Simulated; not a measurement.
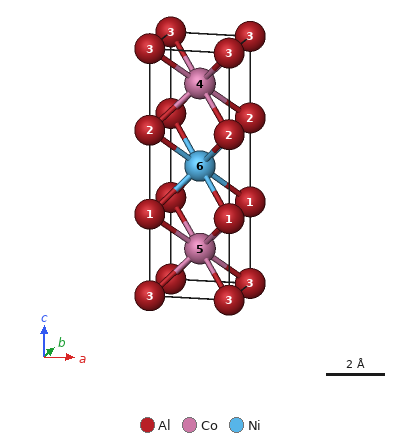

**Figure 1.** The structure as given in the input (ball-and-stick view of the cell of the calculation, seen slightly off an axis; atoms are numbered from 1 in the order of the input). An atom can appear more than once, as a periodic image.

**Run report: Al3Co2Ni, band-structure calculation**

- system: Al3Co2Ni (6 atoms in the cell)
- method: DFT r2SCAN, scalar-relativistic, plane waves, PAW, no spin polarisation

The structure was made by a generator, so it may or may not be a known phase. Figures and captions count atoms from 1; the log counts them from 0 in places.

Input
```yaml
crystal:
  lattice:
    - [2.8434379307, 0.0, 0.0]
    - [0.0, 2.8434379307, 0.0]
    - [0.0, 0.0, 8.7440011645]
  atoms:
    - { symbol: Al, position: [0.0, 0.0, 0.330085967] }
    - { symbol: Al, position: [0.0, 0.0, 0.669914033] }
    - { symbol: Al, position: [0.0, 0.0, 0.0] }
    - { symbol: Co, position: [0.5, 0.5, 0.8340892017] }
    - { symbol: Co, position: [0.5, 0.5, 0.1659107983] }
    - { symbol: Ni, position: [0.5, 0.5, 0.5] }
basis:
  ecutwfc: 500
kpoints:
  mp_grid: { grid: [14, 14, 4] }
  band_path:
    path:
      - [[0.0, 0.0, 0.0], [0.0, 0.5, 0.0], [0.5, 0.5, 0.0], [0.0, 0.0, 0.0], [0.0, 0.0, 0.5], [0.0, 0.5, 0.5], [0.5, 0.5, 0.5], [0.0, 0.0, 0.5]]
      - [[0.0, 0.5, 0.0], [0.0, 0.5, 0.5]]
      - [[0.5, 0.5, 0.0], [0.5, 0.5, 0.5]]
    npoints: 14
hamiltonian:
  xc: r2scan
scf:
  occupations: { method: gaussian, width: 0.1 }
  n_extra_bands: 15
output:
  forces: true
  stress: true
  eigenvalues: true
  populations: true
  dos: { projected: true, de: 0.02, nscf_kmesh: { grid: [17, 17, 5] } }
  bader: true
  write_density: true
  write_potential: true
  elf: true
  volumetric_format: npy
```

Machine: 1 thread of AMD EPYC (Zen 3), 189 GiB of memory available, shared host.

Launch command:
```bash
dft run input.yaml --threads 1 --pin off --max-ram 2560MiB --backend cpu --events-out ev --progress --plain --runs-dir out
```

Log
```
scf.n_extra_bands = 15 over 31 filled bands (N_el = 61.0): the run solves 46 bands
Engine: dft, x86_64-unknown-linux-gnu
Pseudopotentials: kind: paw
Pseudopotential: Al, paw, valence charge 3, recommended cutoff 500 eV (meta_gga), Al.paw
Pseudopotential: Co, paw, valence charge 17, recommended cutoff 500 eV (meta_gga), Co.paw
Pseudopotential: Ni, paw, valence charge 18, recommended cutoff 500 eV (meta_gga), Ni.paw
Functional definition: r2SCAN
  parameter k0 = 0.174
  parameter k1 = 0.065
  parameter a1 = 4.9479
  exchange = r2scan_x(k0 = k0, k1 = k1, a1 = a1)
  correlation = r2scan_c
Crystal: 6 atoms, lattice volume = 70.696 Å³
Basis set: ecut = 500 eV, 1823 PW (Γ), exchange–correlation on 96×96×256 points (64 copies of the dense FFT grid, shifted against one another)
Bands: 46, of which v1, the nominal top of the filled ones, is band 31 counted from 1 (30 counted from 0)
Symmetry: 16 space group operations
Space group: P4/mmm (ITA 123), of the structure as read, at distance tolerance 4.1e-5 Å
k-points: 108 of 784
Non-local potential: Al, projectors of the file, l = 0: 2, l = 1: 2, l = 2: 1
Non-local potential: Co, projectors of the file, l = 0: 3, l = 1: 2, l = 2: 3, l = 3: 1
Non-local potential: Ni, projectors of the file, l = 0: 3, l = 1: 2, l = 2: 3, l = 3: 1
PAW form: soft (Blöchl's): semilocal exchange-correlation on the pseudo side does not see the compensation charge
PAW frozen core: Al, regenerated for the run's functional (the file was generated under x = pbe(κ = 0.804, μ = 0.2195149727645171), c = pbe(β = 0.06672455060314922))
PAW frozen core: Co, regenerated for the run's functional (the file was generated under x = pbe(κ = 0.804, μ = 0.2195149727645171), c = pbe(β = 0.06672455060314922))
PAW frozen core: Ni, regenerated for the run's functional (the file was generated under x = pbe(κ = 0.804, μ = 0.2195149727645171), c = pbe(β = 0.06672455060314922))
PAW one-centre angular grid: Al, 302 points (default); XC on 160 Gauss nodes
PAW one-centre angular grid: Co, 590 points (default); XC on 160 Gauss nodes
PAW one-centre angular grid: Ni, 590 points (default); XC on 160 Gauss nodes
Initial density: superposition of atomic densities (neutral atoms: chi_scale 0, normalization atom), corrected by the library's trained network
Initial wavefunctions: pseudopotential atomic-orbital guess
Functional: x = r2scan, c = r2scan; τ floored in thin density (d = 2e-4 eV/Å³)
SCF iter   1: F=—  HF=-17732.826301 eV  |F-HF|=—  |Δ(HF+E_count)|=         —  Δρ=2.52e-2  dr2=5.60e-1  dr2_τ=1.63e-1  ethr=1.77e-3  ⟨swp⟩=5.6  Hψ=20873  notcnv=0  defer=375
preconditioner: auto → Kerker (q_TF=auto, 2.662 Å⁻¹)  [metal: Δε(μ)=0.012 eV  Ē_g=10.426 eV  σ=0.100 eV  W_gap=0.06  n_scr=26 (ndim 8)  ℏωp=26.9 eV  f_vac=0.000  D(μ)=3.18/eV (n_scr^D=26)]
SCF iter   2: F=—  HF=-17733.086078 eV  |F-HF|=—  |Δ(HF+E_count)|=   2.60e-1  Δρ=6.05e-2  dr2=2.27e0  dr2_τ=1.07e-2  ethr=9.18e-4  ⟨swp⟩=2.4  Hψ=8177  notcnv=0  defer=945  recentre
SCF iter   3: F=—  HF=-17732.986714 eV  |F-HF|=—  |Δ(HF+E_count)|=   9.94e-2  Δρ=1.60e-2  dr2=2.59e-1  dr2_τ=1.13e-3  ethr=9.18e-4  ⟨swp⟩=2.1  Hψ=6358  notcnv=0  defer=945
SCF iter   4: F=—  HF=-17732.974671 eV  |F-HF|=—  |Δ(HF+E_count)|=   1.20e-2  Δρ=4.15e-3  dr2=2.66e-2  dr2_τ=2.42e-4  ethr=4.24e-4  ⟨swp⟩=2.0  Hψ=6291  notcnv=0  defer=941
SCF iter   5: F=—  HF=-17732.971698 eV  |F-HF|=—  |Δ(HF+E_count)|=   2.97e-3  Δρ=2.71e-3  dr2=4.35e-3  dr2_τ=6.75e-5  ethr=4.36e-5  ⟨swp⟩=1.0  Hψ=4080  notcnv=0  defer=941
SCF iter   6: F=—  HF=-17732.971868 eV  |F-HF|=—  |Δ(HF+E_count)|=   1.70e-4  Δρ=2.56e-3  dr2=6.48e-3  dr2_τ=9.57e-5  ethr=7.13e-6  ⟨swp⟩=2.0  Hψ=6241  notcnv=0  defer=941
SCF iter   7: F=—  HF=-17732.971658 eV  |F-HF|=—  |Δ(HF+E_count)|=   2.09e-4  Δρ=2.45e-3  dr2=4.98e-3  dr2_τ=2.38e-5  ethr=7.13e-6  ⟨swp⟩=1.0  Hψ=4027  notcnv=0  defer=941
SCF iter   8: F=—  HF=-17732.971550 eV  |F-HF|=—  |Δ(HF+E_count)|=   1.09e-4  Δρ=1.41e-3  dr2=1.45e-3  dr2_τ=6.86e-6  ethr=7.13e-6  ⟨swp⟩=1.0  Hψ=4027  notcnv=0  defer=941
SCF iter   9: F=—  HF=-17732.971489 eV  |F-HF|=—  |Δ(HF+E_count)|=   6.11e-5  Δρ=6.85e-5  dr2=5.60e-6  dr2_τ=1.48e-7  ethr=2.38e-6  ⟨swp⟩=1.1  Hψ=4056  notcnv=0  defer=941
SCF iter  10: F=—  HF=-17732.971500 eV  |F-HF|=—  |Δ(HF+E_count)|=   1.12e-5  Δρ=3.87e-5  dr2=8.15e-7  dr2_τ=1.55e-8  ethr=9.18e-9  ⟨swp⟩=2.0  Hψ=6513  notcnv=0  defer=941
SCF iter  11: F=—  HF=-17732.971500 eV  |F-HF|=—  |Δ(HF+E_count)|=   1.07e-7  Δρ=6.24e-5  dr2=3.02e-6  dr2_τ=1.42e-8  ethr=1.34e-9  ⟨swp⟩=2.0  Hψ=6257  notcnv=0  defer=941  recentre
SCF iter  12: F=-17732.971500 eV  HF=-17732.971500 eV  |F-HF|=1.19e-8  |Δ(HF+E_count)|=   1.26e-7  Δρ=4.57e-6  dr2=1.58e-8  dr2_τ=1.76e-10  ethr=1.64e-10  ⟨swp⟩=14.1  Hψ=39772  notcnv=0
SCF 1 converged in 12 iterations: F = -17732.971500 eV  dr2 = 1.58e-8
  greatest PAW one-centre occupation: 1.002 electrons in one spin orbital (limit 2), on the Co atom at site 4 (counted from 0), in its partial waves of l = 1
```

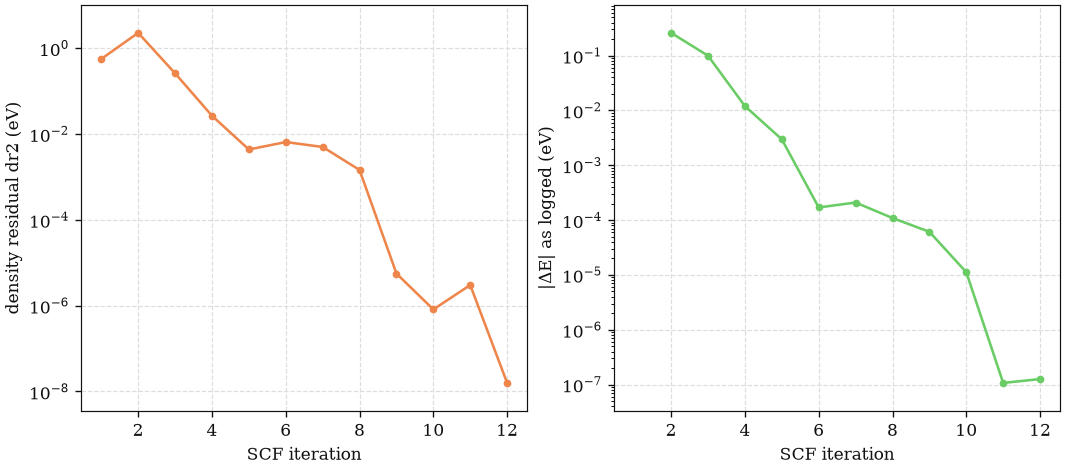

**Figure 2.** Convergence of the self-consistent field: density residual dr2 and size of the energy change against the SCF iteration. The residual falls unevenly and jumps up by a factor of two or more 2 times on the way down.

```
NSCF: frozen V_eff on 129 k-points
NSCF: frozen V_eff on 135 k-points
SCF converged after 12 iterations
Free energy (F): -17732.971500 eV
Harris-Foulkes:  -17732.971500 eV  (|F-HF|=1.19e-8)
Internal energy: -17732.952929 eV  (E = F + TS)
E sigma→0 (E₀):  -17732.962214 eV
Entropy (-TS):   -0.018571 eV (-3.095 meV/atom)
Fermi energy:    14.091980 eV
--- Per-component energies (eV) ---
  E_band       = -983.890131
  E_kinetic    = 1278.156236
  E_local      = -11840.685502  (includes V_loc(G=0)·N_el)
  E_nonlocal   = 1588.723103
  E_hartree    = 5114.511824
  E_xc         = -509.178073
  E_vxc        = -678.903247  (∫ρ·V_xc dr)
  E_paw        = -6120.472706  (= ΣΔE_a)
  E_vpaw       = -1603.410306  (= ΣTr[D̂ρ^β])
  E_aug_tail   = 0.000299  (compensation charges beyond the density's cutoff)
  E_vtau       = 43.192256  (kinetic-family band-sum trace: ∫τ·v_τ [+ j·A + Jᵃ·Aᵃ] dr)
  E_ewald      = -7242.937304
  E_core_change = -1.070805  (= ΣΔE_core)
  E_smearing   = -0.018571  (= −TS)
  E_closure    = -0.000000  (closes the sum)
  Σ components = -17732.971500   (vs F -17732.971500, Δ=0.00e0)
--- Forces (eV/Å), atoms counted from 1 ---
  atom   1  Al     0.00000000     0.00000000     0.03989356
  atom   2  Al     0.00000000     0.00000000    -0.03989356
  atom   3  Al    -0.00000000     0.00000000     0.00000000
  atom   4  Co     0.00000000     0.00000000     0.02069379
  atom   5  Co     0.00000000     0.00000000    -0.02069379
  atom   6  Ni     0.00000000     0.00000000     0.00000000
  max |Σ_I F_I| component: 3.47e-18 eV/Å
--- Stress (GPa, compression-positive) ---
       -5.386654       0.000000       0.000000
        0.000000      -5.386654       0.000000
        0.000000       0.000000      -5.532740
  P = ⅓ Tr σ = -5.4353 GPa (-54.353 kbar)
--- Band table (eV; the first three rows and the last of 108) ---
  k-point 0: bands = ["-92.9275", "-84.1654", "-84.1643", "-51.8645", "-51.8468", "-51.8468", "-46.0235", "-46.0235", "-46.0221", "-46.0221", "-46.0022", "-45.9837", "2.3974", "4.4517", "4.4650", "9.4379", "9.4430", "10.8581", "10.9455", "11.3451", "11.5551", "12.0034", "12.0034", "12.4496", "12.4496", "12.5344", "12.9534", "12.9534", "13.1149", "13.1622", "14.0837", "14.6147", "19.5861", "20.5245", "20.5245", "22.7055", "22.7457", "22.8392", "22.9879", "22.9879", "23.0302", "23.0302", "23.0325", "27.9628", "28.0452", "28.8967"]
  k-point 1: bands = ["-92.9274", "-84.1654", "-84.1643", "-51.8645", "-51.8468", "-51.8468", "-46.0235", "-46.0235", "-46.0221", "-46.0221", "-46.0022", "-45.9837", "2.5295", "3.5735", "5.5545", "8.1823", "10.3267", "10.8713", "10.9310", "11.2996", "11.5879", "11.9815", "11.9815", "12.5110", "12.5110", "12.5344", "12.9110", "12.9110", "13.1141", "13.1630", "13.9612", "15.2483", "18.4441", "20.7014", "20.7014", "21.9978", "21.9978", "22.7169", "22.8163", "23.0422", "23.8733", "24.1854", "24.1854", "26.9100", "27.3102", "27.3102"]
  k-point 2: bands = ["-92.9274", "-84.1654", "-84.1643", "-51.8645", "-51.8468", "-51.8468", "-46.0235", "-46.0235", "-46.0221", "-46.0221", "-46.0022", "-45.9837", "2.8934", "2.9564", "6.7186", "6.9338", "10.6563", "10.8861", "10.8915", "11.2601", "11.6131", "11.9625", "11.9625", "12.5345", "12.5842", "12.5842", "12.8537", "12.8537", "13.1133", "13.1637", "13.9083", "16.6564", "16.6910", "21.1928", "21.1928", "21.2272", "21.2272", "22.7356", "22.7873", "23.0508", "25.1436", "25.1436", "25.5402", "25.5666", "26.1919", "26.1919"]
  k-point 107: bands = ["-92.9238", "-84.1592", "-84.1580", "-51.8724", "-51.8724", "-51.8595", "-46.0644", "-46.0644", "-46.0627", "-46.0627", "-45.9932", "-45.9756", "8.9203", "8.9313", "9.8232", "9.8474", "9.8474", "10.5839", "10.5839", "10.6268", "10.6268", "11.2027", "11.5436", "13.0412", "13.0412", "13.0939", "13.2893", "13.2893", "13.6549", "14.0096", "14.0260", "16.2290", "16.2714", "16.3334", "16.3334", "16.7243", "17.3456", "17.8235", "18.7212", "19.1570", "19.1570", "19.4470", "23.2173", "24.3276", "24.5514", "25.0478"]
--- Löwdin populations: 6 sites ---
  site symbol       q [e]
     0     Al      3.2517
     1     Al      3.2517
     2     Al      3.1965
     3     Co     16.6084
     4     Co     16.6084
     5     Ni     17.5147
  spilling = 0.009321 (of n_electrons = 61.000000)
--- Bader charges: 6 sites ---
  site symbol  charge [e]  shift [e]
     0     Al      1.8993     0.0012
     1     Al      1.8993     0.0012
     2     Al      1.9615     0.0012
     3     Co     -2.0225     0.0012
     4     Co     -2.0225     0.0012
     5     Ni     -1.7152     0.0012
  estimated error of the sums over rays = 7.2e-4 e
```

File bader_charges.tsv
```
# site	symbol	x_ang	y_ang	z_ang	partial_charge_e	electrons	volume_ang3	relative_density_drop	shared_charge_e	partial_wave_shift_e
# quadrature_error_electrons = 7.2e-4
0	Al	0.0000	0.0000	2.8863	1.89929	11.10071	5.67	-	1.89929	0.00125
1	Al	0.0000	0.0000	5.8577	1.89930	11.10070	5.67	-	1.89930	0.00125
2	Al	0.0000	0.0000	0.0000	1.96153	11.03847	5.35	-	1.96153	0.00116
3	Co	1.4217	1.4217	7.2933	-2.02248	29.02248	18.28	-	-2.02248	0.00121
4	Co	1.4217	1.4217	1.4507	-2.02246	29.02246	18.28	-	-2.02246	0.00121
5	Ni	1.4217	1.4217	4.3720	-1.71519	29.71519	17.45	-	-1.71519	0.00123
```

File populations.tsv
```
# site	symbol	l	j	q
# orbitals = lowdin
# n_electrons = 61.000000
# spilling = 0.009321
0	Al	0_3S	-	0.862432
0	Al	1_3P	-	2.389262
1	Al	0_3S	-	0.862432
1	Al	1_3P	-	2.389262
2	Al	0_3S	-	0.849991
2	Al	1_3P	-	2.346483
3	Co	0_3S	-	1.958909
3	Co	0_4S	-	0.504435
3	Co	1_3P	-	5.991090
3	Co	2_3D	-	8.153983
4	Co	0_3S	-	1.958909
4	Co	0_4S	-	0.504435
4	Co	1_3P	-	5.991090
4	Co	2_3D	-	8.153983
5	Ni	0_3S	-	1.980748
5	Ni	0_4S	-	0.522970
5	Ni	1_3P	-	5.992799
5	Ni	2_3D	-	9.018180
```

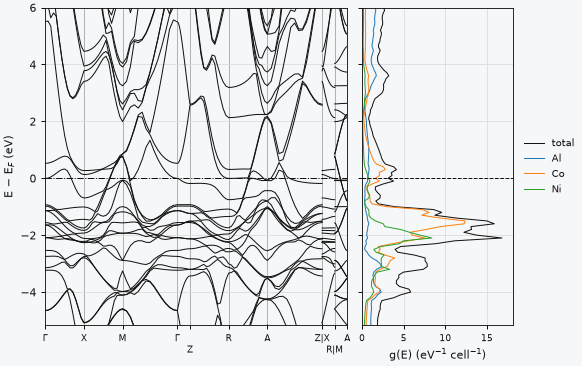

**Figure 3.** Band structure along Γ–X–M–Γ–Z–R–A–Z|X–R|M–A and density of states (projected on Löwdin-orthogonalised atomic shells), with energies from the Fermi level. Bands cross the Fermi level: a metal at this level of theory.

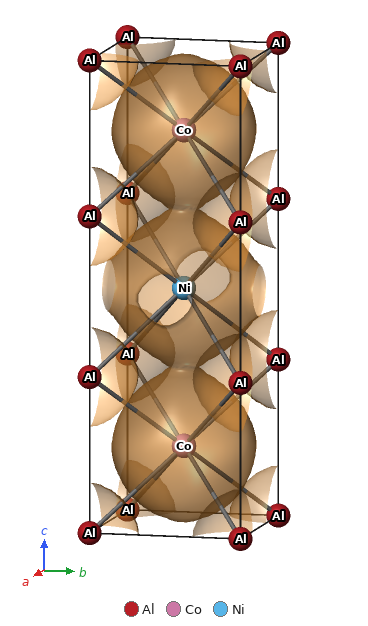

**Figure 4.** Isosurface of the electron localisation function at 0.4 (orange), seen slightly off an axis. Core shells and regions of very low density are left out. Sticks mark near contacts. The outline is the cell set on symmetry axes. The ELF exceeds this value in one network that runs through the whole crystal, counted in one cell of 6 atoms. Profiles from the grid: Al–Co (2.47 Å): the ELF is about 0.40 at the midpoint; no shared electron pair. Al–Ni (2.50 Å): the ELF is about 0.40 at the midpoint (no shared electron pair). In a PAW calculation such maps are meaningful between the atoms, not at the nuclei.

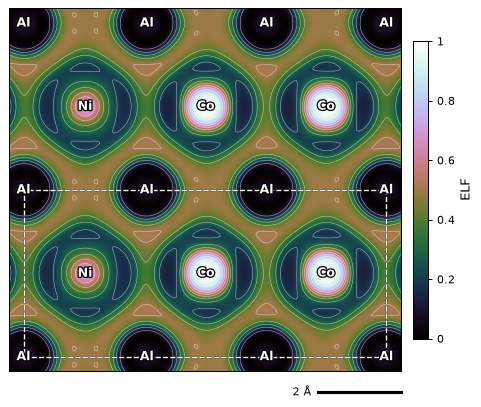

**Figure 5.** ELF on the (110) plane of the conventional cell. Atoms in the plane: Al, Co and Ni. Al–Co (2.47 Å): the ELF is about 0.40 at the midpoint (no localised pair between them). Al–Ni (2.50 Å): the ELF is about 0.40 at the midpoint; no localised pair between them. The strong features right at Co and Ni lie inside the PAW spheres (semicore, d or f shells) and say nothing about bonding.

Results in brief

| quantity | value |
| --- | --- |
| outcome | converged |
| space group (tolerance 0.01 Å) | P4/mmm (123) |
| electrons treated | 61 |
| free energy | −17732.9715 eV |
| Fermi energy | 14.092 eV |
| gap on the k-point mesh | none (metallic) |
| pressure | −5.44 GPa |
| largest force (length of the vector) | 0.040 eV/Å |
| wall time | 3.7 min |
| peak memory | 0.78 GiB |

Remarks

The run has no spin polarisation, so a magnetic state may lie lower. The cell is under a tension of 5.4 GPa at this level, so it is not at its equilibrium volume.
